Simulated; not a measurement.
## WSi2: geometry relaxation

The run: geometry relaxation of WSi2 (I4/mmm, 3 atoms in the cell). Method and program: DFT r2SCAN, scalar-relativistic, plane waves, PAW, no spin polarisation.

The structure derives from an entry of the Crystallography Open Database.

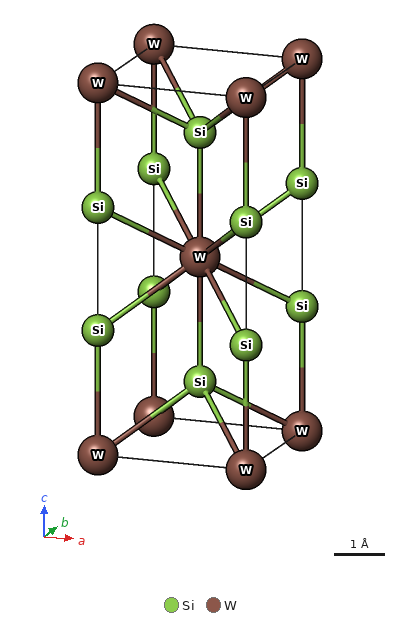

The structure as given in the input (ball-and-stick view of the cell 2 times as large as that of the calculation, set on its symmetry axes, seen slightly off an axis). An atom can appear more than once, as a periodic image.

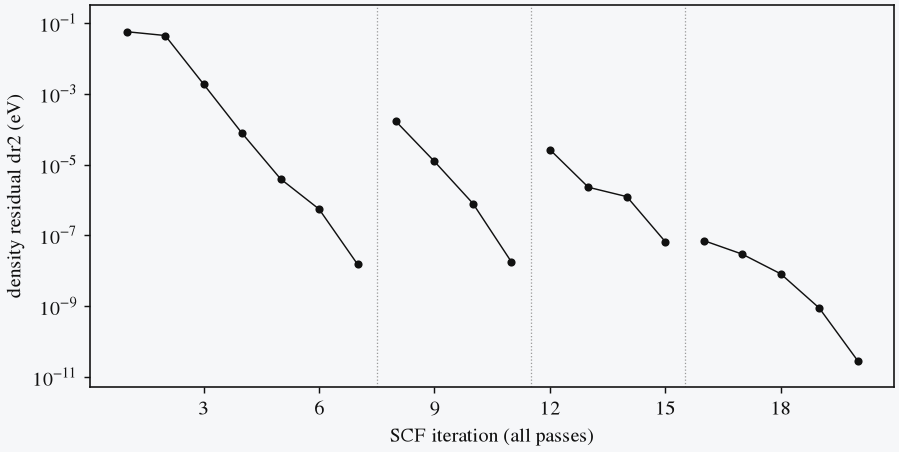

Convergence of the self-consistent field: density residual dr2 against the SCF iteration. The dotted lines part the SCF passes of the relaxation: geometry steps, rejected trials and re-solves on a re-selected basis. The passes take 7, 4, 4 and 5 iterations.

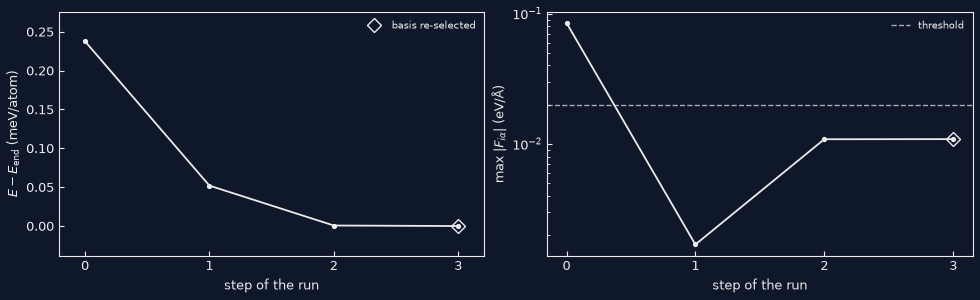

Progress of the relaxation, step by step (the first geometry is step 0 here and step 1 in the log). Over 2 geometry steps the energy falls by 0.2 meV per atom. Largest force component: 0.085 eV/Å at the start, 0.011 eV/Å at the end. The pressure goes from −4.44 to −4.28 GPa. The atoms keep their places relative to the cell (all moves are under 0.005 Å). The space group stays I4/mmm (No. 139). A last SCF at the same geometry on a re-selected plane-wave basis shifts the energy by next to nothing (0.0 meV per atom). (Atoms are counted from 1 in the order of the input.)

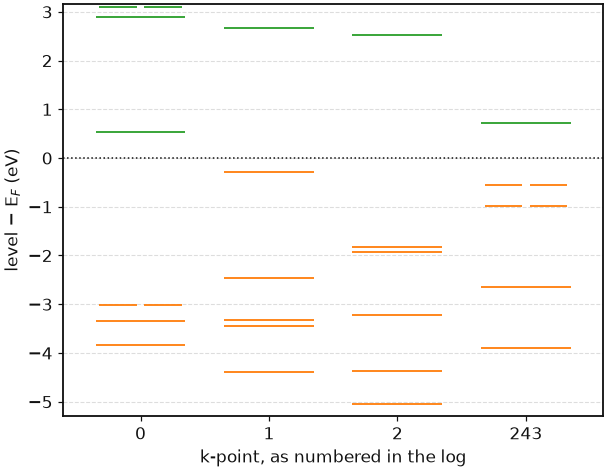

Kohn–Sham levels near the Fermi level (dotted) at the few k-points that the log prints; levels within 0.02 eV of each other stand side by side. The system is metallic on the full mesh.

The input and output of the run follow.

The input:
```yaml
crystal:
  lattice:
    - [-1.6151333684, 1.6151333684, 3.9315228041]
    - [1.6151333684, -1.6151333684, 3.9315228041]
    - [1.6151333684, 1.6151333684, -3.9315228041]
  atoms:
    - { symbol: Si, position: [0.3346991112, 0.3346991112, 0.0] }
    - { symbol: Si, position: [0.6653008888, 0.6653008888, 0.0] }
    - { symbol: W, position: [0.0, 0.0, 0.0] }
basis:
  ecutwfc: 500
  ecutrho_ratio: 4
kpoints:
  mp_grid: { grid: [14, 14, 14] }
hamiltonian:
  xc: r2scan
scf:
  occupations: { method: gaussian, width: 0.05 }
output:
  forces: true
  stress: true
  eigenvalues: true
relax:
  f_tol: 0.02
  max_steps: 40
  cell: { stress_tol: 0.2, fix: [volume] }
```

Command:
```bash
dft run input.yaml --threads 4 --pin off --max-ram 7168MiB --backend cpu --events-out ev --progress --plain --runs-dir out
```

What the program printed:
```
Engine: dft, aarch64-unknown-linux-gnu
Pseudopotentials: kind: paw
Pseudopotential: Si, paw, valence charge 4, recommended cutoff 500 eV (meta_gga), Si.paw
Pseudopotential: W, paw, valence charge 14, recommended cutoff 500 eV (meta_gga), W.paw
Functional definition: r2SCAN
  parameter k0 = 0.174
  parameter k1 = 0.065
  parameter a1 = 4.9479
  exchange = r2scan_x(k0 = k0, k1 = k1, a1 = a1)
  correlation = r2scan_c
Crystal: 3 atoms, lattice volume = 41.024 Å³
Basis set: ecut = 500 eV, 1055 PW (Γ), exchange–correlation on 144×144×144 points (64 copies of the dense FFT grid, shifted against one another)
Bands: 15, of which v1, the nominal top of the filled ones, is band 11 counted from 1 (10 counted from 0)
Symmetry: 16 space group operations
Space group: I4/mmm (ITA 139), of the structure as read, at distance tolerance 3.4e-5 Å
k-points: 244 of 2744
Non-local potential: Si, projectors of the file, l = 0: 2, l = 1: 2, l = 2: 2
Non-local potential: W, projectors of the file, l = 0: 3, l = 1: 2, l = 2: 2, l = 3: 1
PAW form: soft (Blöchl's): semilocal exchange-correlation on the pseudo side does not see the compensation charge
PAW frozen core: Si, regenerated for the run's functional (the file was generated under x = pbe(κ = 0.804, μ = 0.2195149727645171), c = pbe(β = 0.06672455060314922))
PAW frozen core: W, regenerated for the run's functional (the file was generated under x = pbe(κ = 0.804, μ = 0.2195149727645171), c = pbe(β = 0.06672455060314922))
PAW one-centre angular grid: Si, 302 points (default); XC on 160 Gauss nodes
PAW one-centre angular grid: W, 590 points (default); XC on 160 Gauss nodes
Initial density: superposition of atomic densities (neutral atoms: chi_scale 0, normalization atom), corrected by the library's trained network
Initial wavefunctions: pseudopotential atomic-orbital guess
Functional: x = r2scan, c = r2scan; τ floored in thin density (d = 2e-4 eV/Å³)
SCF iter   1: F=—  HF=-11676.307049 eV  |F-HF|=—  |Δ(HF+E_count)|=         —  Δρ=9.51e-3  dr2=5.69e-2  dr2_τ=8.03e-2  ethr=1.77e-3  ⟨swp⟩=5.9  Hψ=21829  notcnv=0
preconditioner: auto → none  [insulator: Δε(μ)=0.110 eV  Ē_g=8.508 eV  σ=0.050 eV  W_gap=0.73  n_scr=10 (ndim 8)  ℏωp=21.7 eV  f_vac=0.000  D(μ)=0.11/eV (n_scr^D=0)  ε∞_Penn≈7.5]
SCF iter   2: F=—  HF=-11676.366139 eV  |F-HF|=—  |Δ(HF+E_count)|=   5.91e-2  Δρ=7.35e-3  dr2=4.44e-2  dr2_τ=5.53e-3  ethr=2.59e-4  ⟨swp⟩=2.6  Hψ=8465  notcnv=0  defer=6
SCF iter   3: F=—  HF=-11676.356908 eV  |F-HF|=—  |Δ(HF+E_count)|=   9.23e-3  Δρ=2.96e-3  dr2=1.87e-3  dr2_τ=1.31e-4  ethr=2.02e-4  ⟨swp⟩=2.2  Hψ=5899  notcnv=0  defer=6
SCF iter   4: F=—  HF=-11676.357838 eV  |F-HF|=—  |Δ(HF+E_count)|=   9.30e-4  Δρ=4.17e-4  dr2=7.69e-5  dr2_τ=2.12e-5  ethr=8.52e-6  ⟨swp⟩=2.5  Hψ=6412  notcnv=0  defer=6
SCF iter   5: F=—  HF=-11676.357826 eV  |F-HF|=—  |Δ(HF+E_count)|=   1.22e-5  Δρ=1.13e-4  dr2=3.96e-6  dr2_τ=6.35e-7  ethr=3.50e-7  ⟨swp⟩=2.2  Hψ=5324  notcnv=0  defer=6
SCF iter   6: F=—  HF=-11676.357826 eV  |F-HF|=—  |Δ(HF+E_count)|=   8.94e-8  Δρ=4.19e-5  dr2=5.56e-7  dr2_τ=4.57e-8  ethr=1.80e-8  ⟨swp⟩=2.6  Hψ=6140  notcnv=0  defer=6
SCF iter   7: F=-11676.357826 eV  HF=-11676.357826 eV  |F-HF|=1.82e-8  |Δ(HF+E_count)|=   4.25e-7  Δρ=7.84e-6  dr2=1.54e-8  dr2_τ=9.26e-10  ethr=4.55e-10  ⟨swp⟩=6.1  Hψ=17920  notcnv=0
SCF 1 converged in 7 iterations: F = -11676.357826 eV  dr2 = 1.54e-8
  greatest PAW one-centre occupation: 0.999 electrons in one spin orbital (limit 2), on the W atom at site 2 (counted from 0), in its partial waves of l = 0
relax step   1: F+E_penalty+E_count = -11676.35782634 eV  Δ(F+E_penalty+E_count) = +0.000e0 eV  max|allowed force component| = 8.488e-2 eV/Å  Δτ_max = 0.0000 Å  P = -4.438 GPa  Ω = 41.024 Å³  fix = [volume]  reactions: volume -4.438 GPa  (7 SCF iters, dr2 threshold 1.00e-7 eV, accepted)
Basis set: ecut = 500 eV, 1063 PW (Γ), exchange–correlation on 144×144×144 points (64 copies of the dense FFT grid, shifted against one another)
Initial density: handed on by an earlier stage of this run
Initial wavefunctions: those handed on with the density
iter 1 solved again at ethr=5.35e-7 eV; its pass at ethr=3.10e-3 eV (dr2=1.18e-4 eV) is discarded
SCF iter   1: F=—  HF=-11676.358232 eV  |F-HF|=—  |Δ(HF+E_count)|=         —  Δρ=7.14e-4  dr2=1.66e-4  dr2_τ=4.13e-4  ethr=5.35e-7  ⟨swp⟩=2.6  Hψ=22800  notcnv=0
preconditioner: auto → none  [insulator: Δε(μ)=0.127 eV  Ē_g=8.540 eV  σ=0.050 eV  W_gap=0.71  n_scr=10 (ndim 8)  ℏωp=21.7 eV  f_vac=0.000  D(μ)=0.11/eV (n_scr^D=0)  ε∞_Penn≈7.5]
SCF iter   2: F=—  HF=-11676.358382 eV  |F-HF|=—  |Δ(HF+E_count)|=   1.50e-4  Δρ=2.15e-4  dr2=1.23e-5  dr2_τ=1.53e-6  ethr=5.35e-7  ⟨swp⟩=2.0  Hψ=6035  notcnv=0
SCF iter   3: F=—  HF=-11676.358382 eV  |F-HF|=—  |Δ(HF+E_count)|=   9.83e-9  Δρ=6.04e-5  dr2=8.00e-7  dr2_τ=7.35e-8  ethr=5.59e-8  ⟨swp⟩=2.1  Hψ=5165  notcnv=0
SCF iter   4: F=-11676.358383 eV  HF=-11676.358383 eV  |F-HF|=1.84e-8  |Δ(HF+E_count)|=   1.64e-7  Δρ=1.07e-5  dr2=1.79e-8  dr2_τ=1.19e-9  ethr=1.36e-9  ⟨swp⟩=6.0  Hψ=16896  notcnv=0
SCF 2 converged in 4 iterations: F = -11676.358383 eV  dr2 = 1.79e-8
relax step   2: F+E_penalty+E_count = -11676.35838254 eV  Δ(F+E_penalty+E_count) = -5.562e-4 eV  max|allowed force component| = 1.691e-3 eV/Å  Δτ_max = 0.0036 Å  P = -4.229 GPa  Ω = 41.024 Å³  energy of the carried Pulay correction = +3.220e-18 eV  fix = [volume]  reactions: volume -4.229 GPa  (4 SCF iters, dr2 threshold 3.00e-7 eV, accepted)
iter 1 solved again at ethr=8.71e-8 eV; its pass at ethr=3.10e-3 eV (dr2=1.92e-5 eV) is discarded
SCF iter   1: F=—  HF=-11676.358518 eV  |F-HF|=—  |Δ(HF+E_count)|=         —  Δρ=2.49e-4  dr2=2.66e-5  dr2_τ=5.43e-5  ethr=8.71e-8  ⟨swp⟩=2.5  Hψ=22156  notcnv=0
preconditioner: auto → none  [insulator: Δε(μ)=0.122 eV  Ē_g=8.538 eV  σ=0.050 eV  W_gap=0.69  n_scr=10 (ndim 8)  ℏωp=21.7 eV  f_vac=0.000  D(μ)=0.11/eV (n_scr^D=0)  ε∞_Penn≈7.5]
SCF iter   2: F=—  HF=-11676.358537 eV  |F-HF|=—  |Δ(HF+E_count)|=   1.86e-5  Δρ=6.89e-5  dr2=2.30e-6  dr2_τ=2.88e-7  ethr=8.71e-8  ⟨swp⟩=2.0  Hψ=6113  notcnv=0
SCF iter   3: F=—  HF=-11676.358537 eV  |F-HF|=—  |Δ(HF+E_count)|=   7.01e-8  Δρ=4.11e-5  dr2=1.25e-6  dr2_τ=1.59e-7  ethr=1.36e-9  ⟨swp⟩=6.4  Hψ=18088  notcnv=0
SCF iter   4: F=-11676.358537 eV  HF=-11676.358537 eV  |F-HF|=1.99e-8  |Δ(HF+E_count)|=   2.57e-7  Δρ=1.27e-5  dr2=6.65e-8  dr2_τ=9.70e-9  ethr=1.36e-9  ⟨swp⟩=3.5  Hψ=14194  notcnv=0
SCF 3 converged in 4 iterations: F = -11676.358537 eV  dr2 = 6.65e-8
relax step   3: F+E_penalty+E_count = -11676.35853662 eV  Δ(F+E_penalty+E_count) = -1.541e-4 eV  max|allowed force component| = 1.086e-2 eV/Å  Δτ_max = 0.0003 Å  P = -4.282 GPa  Ω = 41.024 Å³  energy of the carried Pulay correction = +3.220e-18 eV  fix = [volume]  reactions: volume -4.282 GPa  (4 SCF iters, dr2 threshold 3.00e-7 eV, accepted)
Initial wavefunctions: pseudopotential atomic-orbital guess (no wavefunctions were taken with the density)
iter 1 solved again at ethr=2.03e-8 eV; its pass at ethr=3.10e-3 eV (dr2=4.46e-6 eV) is discarded
SCF iter   1: F=—  HF=-11676.358538 eV  |F-HF|=—  |Δ(HF+E_count)|=         —  Δρ=2.12e-5  dr2=7.17e-8  dr2_τ=2.57e-8  ethr=2.03e-8  ⟨swp⟩=3.2  Hψ=32824  notcnv=0
SCF iter   2: F=—  HF=-11676.358539 eV  |F-HF|=—  |Δ(HF+E_count)|=   8.26e-7  Δρ=1.12e-5  dr2=2.97e-8  dr2_τ=7.66e-9  ethr=3.26e-10  ⟨swp⟩=2.0  Hψ=5332  notcnv=0
SCF iter   3: F=—  HF=-11676.358539 eV  |F-HF|=—  |Δ(HF+E_count)|=   1.08e-7  Δρ=6.53e-6  dr2=8.25e-9  dr2_τ=2.59e-9  ethr=1.35e-10  ⟨swp⟩=2.1  Hψ=5340  notcnv=0
SCF iter   4: F=—  HF=-11676.358539 eV  |F-HF|=—  |Δ(HF+E_count)|=   5.80e-8  Δρ=2.38e-6  dr2=8.96e-10  dr2_τ=2.29e-10  ethr=3.75e-11  ⟨swp⟩=2.6  Hψ=5295  notcnv=0
SCF iter   5: F=-11676.358539 eV  HF=-11676.358539 eV  |F-HF|=2.22e-10  |Δ(HF+E_count)|=   9.03e-9  Δρ=4.16e-7  dr2=2.91e-11  dr2_τ=5.97e-12  ethr=2.18e-12  ⟨swp⟩=5.0  Hψ=12558  notcnv=0
SCF 4 converged in 5 iterations: F = -11676.358539 eV  dr2 = 2.91e-11
relax step   4: F+E_penalty+E_count = -11676.35853897 eV  Δ(F+E_penalty+E_count) = -2.350e-6 eV  max|allowed force component| = 1.088e-2 eV/Å  Δτ_max = 0.0000 Å  P = -4.283 GPa  Ω = 41.024 Å³  fix = [volume]  reactions: volume -4.283 GPa  stress off target by 5.11e-2 GPa on what of the cell is left free  SCF on the basis re-selected at this cell (its energy is not comparable with the rows above)  (5 SCF iters)
basis re-selected at this cell: Δ(F+E_penalty+E_count) = -2.350e-6 eV, ΔP = -0.000 GPa vs the last step (what re-selecting the basis moved, of the pressure what is left beyond the Pulay correction that the steps carried, after the strain that the cell walked since its last selection, with what the two solves' SCF thresholds leave and, on support functions, any second-order correction that the steps lacked; it is no measure of the basis error at this ecutwfc). This SCF's stress stands 5.11e-2 GPa from its target on what of the cell is left free (relax.cell.stress_tol is 2.00e-1 GPa) and its largest allowed force component is 1.09e-2 eV/Å (relax.f_tol is 2.00e-2 eV/Å): within both
SCF converged after 5 iterations
Free energy (F): -11676.358539 eV
Harris-Foulkes:  -11676.358539 eV  (|F-HF|=2.22e-10)
Internal energy: -11676.358407 eV  (E = F + TS)
E sigma→0 (E₀):  -11676.358473 eV
Entropy (-TS):   -0.000132 eV (-0.044 meV/atom)
Fermi energy:    16.456345 eV
--- Per-component energies (eV) ---
  E_band       = -101.962387
  E_kinetic    = 540.812924
  E_local      = -956.390953  (includes V_loc(G=0)·N_el)
  E_nonlocal   = 48.986964
  E_hartree    = 375.786047
  E_xc         = -356.038453
  E_vxc        = -366.067489  (∫ρ·V_xc dr)
  E_paw        = -9632.414910  (= ΣΔE_a)
  E_vpaw       = -138.863975  (= ΣTr[D̂ρ^β])
  E_aug_tail   = -0.000045  (compensation charges beyond the density's cutoff)
  E_vtau       = 17.987957  (kinetic-family band-sum trace: ∫τ·v_τ [+ j·A + Jᵃ·Aᵃ] dr)
  E_ewald      = -1696.359167
  E_core_change = -0.740815  (= ΣΔE_core)
  E_smearing   = -0.000132  (= −TS)
  E_closure    = 0.000000  (closes the sum)
  Σ components = -11676.358539   (vs F -11676.358539, Δ=0.00e0)
--- Forces (eV/Å), atoms counted from 1 ---
  atom   1  Si     0.00000000     0.00000000     0.01088493
  atom   2  Si    -0.00000000     0.00000000    -0.01088493
  atom   3  W      0.00000000    -0.00000000     0.00000000
  max |Σ_I F_I| component: 9.71e-17 eV/Å
--- Stress (GPa, compression-positive) ---
       -4.308259       0.000000      -0.000000
        0.000000      -4.308259       0.000000
        0.000000       0.000000      -4.231665
  P = ⅓ Tr σ = -4.2827 GPa (-42.827 kbar)
--- Band table (eV; the first three rows and the last of 244) ---
  k-point 0: bands = ["-59.2755", "-22.9318", "-22.9138", "-22.9138", "1.7188", "9.3066", "12.6112", "13.1180", "13.4306", "13.4306", "16.9918", "19.3486", "19.5454", "19.5454", "19.6748"]
  k-point 1: bands = ["-59.2747", "-22.9297", "-22.9244", "-22.9230", "1.8910", "9.4593", "12.0695", "13.0094", "13.1414", "13.9857", "16.1677", "19.1173", "19.6842", "19.7308", "20.1488"]
  k-point 2: bands = ["-59.2725", "-22.9535", "-22.9490", "-22.9238", "2.3951", "9.8661", "11.4104", "12.0950", "13.2266", "14.5218", "14.6216", "18.9834", "20.0156", "20.0740", "20.8176"]
  k-point 243: bands = ["-59.2753", "-22.9507", "-22.9151", "-22.9151", "4.1297", "4.8782", "12.5662", "13.8194", "15.4697", "15.4697", "15.9050", "15.9050", "17.1767", "21.3109", "21.7777"]
--- Relaxed structure (3 steps of the walk, 3 accepted, 1 SCFs on fresh bases) ---
  F+E_penalty+E_count = -11676.35853897 eV   max|allowed force component| = 1.088e-2 eV/Å   (the final SCF, on the basis selected at the relaxed cell)
  cell:  # Å, volume = 41.0240 Å³
    - [-1.6169576133474106, 1.6169576133474106, 3.9226567524395755]
    - [1.6169576133474106, -1.6169576133474106, 3.9226567524395755]
    - [1.6169576133474106, 1.6169576133474106, -3.9226567524395755]
  atoms:
    - { symbol: Si, position: [0.3351231605734728, 0.3351231605734728, -7.409795233274903e-36] }
    - { symbol: Si, position: [0.6648768394265273, 0.6648768394265273, -1.2010598579179856e-35] }
    - { symbol: W, position: [-5.515431177735208e-20, -5.515431177735206e-20, 1.6768516069837088e-35] }
```

Trajectory as extended XYZ (Å, eV, eV/Å), 4 frames, from step=1 to step=4:
```
3
Lattice="-1.6151 1.6151 3.9315 1.6151 -1.6151 3.9315 1.6151 1.6151 -3.9315" Properties=species:S:1:pos:R:3:forces:R:3 step=1 energy=-11676.35783 pressure_GPa=-4.44
Si    0.0000    0.0000    2.6318    0.0000   0.0000   0.0849
Si    0.0000    0.0000    5.2313    0.0000   0.0000  -0.0849
W     0.0000    0.0000    0.0000    0.0000   0.0000   0.0000
3
Lattice="-1.6180 1.6180 3.9177 1.6180 -1.6180 3.9177 1.6180 1.6180 -3.9177" Properties=species:S:1:pos:R:3:forces:R:3 step=2 energy=-11676.35838 pressure_GPa=-4.23
Si    0.0000    0.0000    2.6261    0.0000   0.0000   0.0017
Si    0.0000    0.0000    5.2093    0.0000   0.0000  -0.0017
W     0.0000    0.0000    0.0000    0.0000   0.0000   0.0000
3
Lattice="-1.6170 1.6170 3.9227 1.6170 -1.6170 3.9227 1.6170 1.6170 -3.9227" Properties=species:S:1:pos:R:3:forces:R:3 step=3 energy=-11676.35854 pressure_GPa=-4.28
Si    0.0000    0.0000    2.6291    0.0000   0.0000   0.0109
Si    0.0000    0.0000    5.2162    0.0000   0.0000  -0.0109
W     0.0000    0.0000    0.0000    0.0000   0.0000   0.0000
3
Lattice="-1.6170 1.6170 3.9227 1.6170 -1.6170 3.9227 1.6170 1.6170 -3.9227" Properties=species:S:1:pos:R:3:forces:R:3 step=4 energy=-11676.35854 pressure_GPa=-4.28
Si    0.0000    0.0000    2.6291    0.0000   0.0000   0.0109
Si    0.0000    0.0000    5.2162    0.0000   0.0000  -0.0109
W     0.0000    0.0000    0.0000    0.0000   0.0000   0.0000
```

Key numbers:

| quantity | value |
| --- | --- |
| outcome | converged |
| space group (tolerance 0.01 Å) | I4/mmm (139) |
| electrons treated | 22 |
| free energy | −11676.3585 eV |
| Fermi energy | 16.456 eV |
| gap on the k-point mesh | none (metallic) |
| pressure | −4.28 GPa |
| final volume | 41.02 Å³ |
| largest force (length of the vector) at the end | 0.011 eV/Å |
| final cell | a = 4.541 Å, b = 4.541 Å, c = 4.541 Å, α = 138.28°, β = 138.28°, γ = 60.48° |
| hardware | 4 threads of Arm Neoverse V2, 24 GiB of memory available, shared host |
| wall time | 22 s (CPU time 86 s) |
| peak memory | 0.7 GiB |

Remarks:

Spin–orbit coupling is left out, which matters for W.
